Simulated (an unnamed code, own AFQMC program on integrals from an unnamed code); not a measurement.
# WCl (doublet): AFQMC on the coupled-cluster ladder, def2-TZVP

How near does AFQMC come to the top of the ladder for WCl (doublet)?

Method: def2-TZVP, frozen cores; program: unnamed code, Gaussian basis, and an in-house AFQMC program on its integrals; all values are calculated.

Plan: PBE (unrestricted); CCSD(T) on UHF; r2SCAN (unrestricted); PBE0 (unrestricted); B3LYP (unrestricted); wB97M-V (unrestricted); B2PLYP (unrestricted); CCSD(T) on UHF; CCSD(T) on UHF; Phaseless AFQMC, single-determinant trial on UHF; Free-projection AFQMC, CISD trial on UHF.

3 further runs of the same task are left out: 3 that didn't finish.

## 1. The geometry

The geometry is a PBE0/def2-TZVP stationary point (not a proven minimum). No spin-orbit coupling is included. Elements past krypton take def2 core potentials.

2 atoms, charge 0, spin multiplicity 2.

Atoms are counted from 1 here; the program's logs count them from 0.

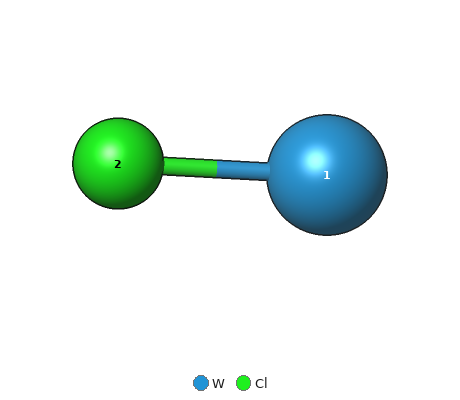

The geometry (tungsten blue, chlorine green); atoms are numbered from 1 in the order of the file.

As a file:

```xyz
2
ClW
W     0.00000    0.00000    0.00000
Cl    0.00000    0.00000    2.24392
```

## 2. PBE (unrestricted)

The input, in.yaml:

```yaml
crystal:
  periodic: [false, false, false]
  atoms:
    - {symbol: W, position_ang: [0.000000, 0.000000, 0.000000]}
    - {symbol: Cl, position_ang: [0.000000, 0.000000, 2.243923]}
basis:
  gaussian: {orbitals: def2-TZVP}
magnetization: {spin_polarized: true, initial_magnetization: 1}
hamiltonian: {xc: {name: PBE}}
output: {orbitals: {seedname: orbitals}}
```

Launch:

```sh
$ dft run in.yaml --threads 1 --pin off --events-out ev --progress --plain --max-ram 8192MiB --backend cpu
```

The program printed:

```text
Functional definition: PBE
  name "PBE"
  cite "Perdew, Burke & Ernzerhof, Phys. Rev. Lett. 77, 3865 (1996) doi:10.1103/PhysRevLett.77.3865"
  parent pbe
  parameter kappa = 0.804
  parameter beta = 0.06672455060314922
  exchange = pbe_x(kappa = kappa, mu = beta*pi^2/3)
  correlation = pbe_c(beta = beta)
580 factors; their error is unknown
mean field evaluation 1: about -14338.4923 eV, gradient 1.7e1 eV
mean field evaluation 2: about -14324.5638 eV, gradient 4.3e1 eV
mean field evaluation 4: about -14340.9157 eV, gradient 4.8e0 eV
mean field evaluation 8: about -14341.3984 eV, gradient 4.6e-1 eV
mean field evaluation 16: about -14341.3959 eV, gradient 1.3e-3 eV
mean field evaluation 32: about -14341.3959 eV, gradient 1.5e-5 eV
mean field evaluation 64: about -14340.6608 eV, gradient 3.7e-6 eV
mean field evaluation 96: about -14341.2810 eV, gradient 9.1e-1 eV
mean field evaluation 128: about -14341.1745 eV, gradient 2.1e-1 eV
mean field evaluation 160: about -14341.0785 eV, gradient 5.8e-1 eV
mean field -14341.39587095 eV, -527.0365773101 hartree, gradient 1.6e-6 eV, S^2 2.527663; 11 other end points of the search recorded, 0 dependent functions left out
reference -14341.39590272 eV, -527.0365784775 hartree; 16, 15 occupied and 61, 62 virtual orbitals, 580 factors
Total energy: -14341.39590272 eV, -527.0365784775 hartree
```

Wall time 19 s (1 thread of AMD EPYC 7R13 (Zen 3), shared host); peak memory 1.6 GiB.

From the report: ⟨S²⟩ of the determinant 2.528 (pure doublet: 0.75). The determinant is far from a pure spin state, so its energy mixes those of several spin states (harmless only where they are near-degenerate, as at dissociation).

## 3. CCSD(T) on UHF

Edit in.yaml of step 2 so:

```diff
@@ -8,3 +8,2 @@
 magnetization: {spin_polarized: true, initial_magnetization: 1}
-hamiltonian: {xc: {name: PBE}}
-output: {orbitals: {seedname: orbitals}}
+correlation: {method: ccsd_t, electrons: outside_noble_gas, hamiltonian_folder: ham}
```

Launch:

```sh
$ dft run in.yaml --threads 1 --pin off --events-out ev --progress --plain --max-ram 24576MiB --backend cuda --devices 0, --max-vram 18GiB
```

The program printed, cut to the lines that bear on the results:

```text
Functional definition: HF
  name "HF"
  cite "Fock, Z. Phys. 61, 126 (1930) doi:10.1007/BF01340294"
  parent pbe
[...]
587 factors; integrals over basis functions are off by at most 7.6e-4 eV
[...]
mean field -14309.18110843 eV, -525.8527066234 hartree, gradient 2.2e-6 eV, S^2 2.633552; 46 other end points of the search recorded, 0 dependent functions left out
determinant -14309.18110843 eV, -525.8527066234 hartree, with singles and doubles -14317.82285804 eV, -526.1702850642 hartree
determinant -14309.14362526 eV, -525.8513291422 hartree, with singles and doubles -14317.79798992 eV, -526.1693711775 hartree
determinant -14308.98837908 eV, -525.8456239507 hartree, with singles and doubles -14317.50547302 eV, -526.1586213796 hartree
determinant -14308.84829800 eV, -525.8404760658 hartree, with singles and doubles -14317.61864296 eV, -526.1627802984 hartree
[...]
determinant -14308.11169219 eV, -525.8134063017 hartree, with singles and doubles -14316.88971686 eV, -526.1359927583 hartree
determinant -14307.07886227 eV, -525.7754505020 hartree, with singles and doubles -14316.41040900 eV, -526.1183785191 hartree
9 core orbitals not correlated: weight in the atoms' cores, before any rotation towards them, 0.998 or more for the frozen orbitals, at most 0.002 for the correlated occupied ones
reference -14309.18110843 eV, -525.8527066234 hartree; 7, 6 occupied and 61, 62 virtual orbitals, 587 factors
second order -7.65921334 eV of doubles, -0.00000000 eV of singles
cycle   1  -8.98721494 eV  change    2.0e-6 eV  update   6.2e-6
[...]
cycle  10  -8.98716232 eV  change    3.5e-6 eV  update   8.4e-7
perturbative correction -1.06048018 eV, -0.0389719279 hartree
WARN: the results are in doubt because among natural orbitals the method converges to other amplitudes
Total energy: -14319.22875093 eV, -526.2219506748 hartree
In doubt: among natural orbitals the method converges to other amplitudes
```

It took 30 s on 1 × NVIDIA H100 80GB HBM3 with 1 thread of AMD EPYC 7R13 (Zen 3), shared host; peak host memory 1.6 GiB.

From the report: ⟨S²⟩ of the determinant 2.634 (pure doublet: 0.75); correlation -10.0476 eV; T1 0.036; largest double amplitude 0.33. The determinant is far from a pure spin state, so its energy mixes those of several spin states (harmless only where they are near-degenerate, as at dissociation). Mind the lines of doubt at the end of the log.

This run also writes the integrals to the folder ham.

## 4. r2SCAN (unrestricted)

Edit in.yaml of step 3 so:

```diff
@@ -8,2 +8,2 @@
 magnetization: {spin_polarized: true, initial_magnetization: 1}
-correlation: {method: ccsd_t, electrons: outside_noble_gas, hamiltonian_folder: ham}
+hamiltonian: {xc: {name: r2SCAN}}
```

Launch:

```sh
$ dft run in.yaml --threads 1 --pin off --events-out ev --progress --plain --max-ram 8192MiB --backend cpu
```

The program printed, cut to the lines that bear on the results:

```text
Functional definition: r2SCAN
  name "r2SCAN"
  cite "Furness, Kaplan, Ning, Perdew & Sun, J. Phys. Chem. Lett. 11, 8208 (2020) doi:10.1021/acs.jpclett.0c02405"
  cite "Furness, Kaplan, Ning, Perdew & Sun, J. Phys. Chem. Lett. 11, 9248 (2020) doi:10.1021/acs.jpclett.0c03077"
  parent r2scan
[...]
580 factors; their error is unknown
[...]
mean field -14345.84444766 eV, -527.2000594889 hartree, gradient 2.7e-6 eV, S^2 2.531910; 8 other end points of the search recorded, 0 dependent functions left out
reference -14345.84446337 eV, -527.2000600661 hartree; 16, 15 occupied and 61, 62 virtual orbitals, 580 factors
Total energy: -14345.84446337 eV, -527.2000600661 hartree
```

Wall time 78 s (1 thread of AMD EPYC 7R13 (Zen 3), shared host); peak memory 1.6 GiB.

From the report: ⟨S²⟩ of the determinant 2.532 (pure doublet: 0.75). The determinant is far from a pure spin state, so its energy mixes those of several spin states (harmless only where they are near-degenerate, as at dissociation).

## 5. PBE0 (unrestricted)

Edit in.yaml of step 4 so:

```diff
@@ -8,2 +8,3 @@
 magnetization: {spin_polarized: true, initial_magnetization: 1}
-hamiltonian: {xc: {name: r2SCAN}}
+hamiltonian: {xc: {name: PBE0}}
+output: {orbitals: {seedname: orbitals}}
```

Same command.

The program printed, cut to the lines that bear on the results:

```text
Functional definition: PBE0
  name "PBE0"
  cite "Adamo & Barone, J. Chem. Phys. 110, 6158 (1999) doi:10.1063/1.478522"
  cite "Perdew, Burke & Ernzerhof, Phys. Rev. Lett. 77, 3865 (1996) doi:10.1103/PhysRevLett.77.3865"
  parent pbe
[...]
668 factors; their error is unknown
[...]
mean field -14341.13662557 eV, -527.0270502180 hartree, gradient 2.3e-6 eV, S^2 2.561314; 20 other end points of the search recorded, 0 dependent functions left out
reference -14341.13664944 eV, -527.0270510954 hartree; 16, 15 occupied and 61, 62 virtual orbitals, 668 factors
Total energy: -14341.13664944 eV, -527.0270510954 hartree
```

Wall time 27 s (1 thread of AMD EPYC 7R13 (Zen 3), shared host); peak memory 1.6 GiB.

From the report: ⟨S²⟩ of the determinant 2.561 (pure doublet: 0.75). The determinant is far from a pure spin state, so its energy mixes those of several spin states (harmless only where they are near-degenerate, as at dissociation).

## 6. B3LYP (unrestricted)

Edit in.yaml of step 5 so:

```diff
@@ -8,3 +8,2 @@
 magnetization: {spin_polarized: true, initial_magnetization: 1}
-hamiltonian: {xc: {name: PBE0}}
-output: {orbitals: {seedname: orbitals}}
+hamiltonian: {xc: {name: B3LYP}}
```

The command is unchanged.

The program printed, cut to the lines that bear on the results:

```text
Functional definition: B3LYP
  name "B3LYP"
  cite "Stephens, Devlin, Chabalowski & Frisch, J. Phys. Chem. 98, 11623 (1994) doi:10.1021/j100096a001"
  cite "Becke, Phys. Rev. A 38, 3098 (1988) doi:10.1103/PhysRevA.38.3098"
  cite "Lee, Yang & Parr, Phys. Rev. B 37, 785 (1988) doi:10.1103/PhysRevB.37.785"
  cite "Vosko, Wilk & Nusair, Can. J. Phys. 58, 1200 (1980) doi:10.1139/p80-159"
[...]
656 factors; their error is unknown
[...]
mean field -14346.61457166 eV, -527.2283610239 hartree, gradient 7.2e-6 eV, S^2 2.368504; 12 other end points of the search recorded, 0 dependent functions left out
reference -14346.61475444 eV, -527.2283677411 hartree; 16, 15 occupied and 61, 62 virtual orbitals, 656 factors
Total energy: -14346.61475444 eV, -527.2283677411 hartree
```

Run time: 29 s. Hardware: 1 thread of AMD EPYC 7R13 (Zen 3), shared host; peak memory 1.6 GiB.

From the report: ⟨S²⟩ of the determinant 2.369 (pure doublet: 0.75). The determinant is far from a pure spin state, so its energy mixes those of several spin states (harmless only where they are near-degenerate, as at dissociation).

## 7. wB97M-V (unrestricted)

Edit in.yaml of step 6 so:

```diff
@@ -8,2 +8,3 @@
 magnetization: {spin_polarized: true, initial_magnetization: 1}
-hamiltonian: {xc: {name: B3LYP}}
+hamiltonian: {xc: {name: wB97M-V}}
+output: {orbitals: {seedname: orbitals}}
```

Launched as before.

The program printed, cut to the lines that bear on the results:

```text
Functional definition: wB97M-V
  name "wB97M-V"
  cite "Mardirossian & Head-Gordon, J. Chem. Phys. 144, 214110 (2016) doi:10.1063/1.4952647"
  cite "Becke, J. Chem. Phys. 107, 8554 (1997) doi:10.1063/1.475007"
  cite "Vydrov & Van Voorhis, J. Chem. Phys. 133, 244103 (2010) doi:10.1063/1.3521275"
  # Of w^i u^j: cxij and so on, Table III.
[...]
  gx(w, u) = 1 - cx + cx01*u + cx10*w
  gss(w, u) = css00 + css04*u^4 + css10*w + css20*w^2 + css43*w^4*u^3
  gos(w, u) = cos00 + cos10*w + (cos20 + cos21*u)*w^2 + (cos60 + cos61*u)*w^6
[...]
      + integral(e_c_pw_mod_opposite_spin*gos(b97_w_opposite, b97_u_opposite)) + vv10(b, c)
631 factors; their error is unknown
114 factors; integrals over basis functions are off by at most 4.3e-5 eV
[...]
mean field -14342.33122969 eV, -527.0709511100 hartree, gradient 2.3e-6 eV, S^2 2.370806; 21 other end points of the search recorded, 0 dependent functions left out
reference -14342.33126641 eV, -527.0709524593 hartree; 16, 15 occupied and 61, 62 virtual orbitals, 631 factors
Total energy: -14342.33126641 eV, -527.0709524593 hartree
```

Run time: 1.7 min. Hardware: 1 thread of AMD EPYC 7R13 (Zen 3), shared host; peak memory 1.6 GiB.

From the report: ⟨S²⟩ of the determinant 2.371 (pure doublet: 0.75). The determinant is far from a pure spin state, so its energy mixes those of several spin states (harmless only where they are near-degenerate, as at dissociation).

[end of part 1 of 2]
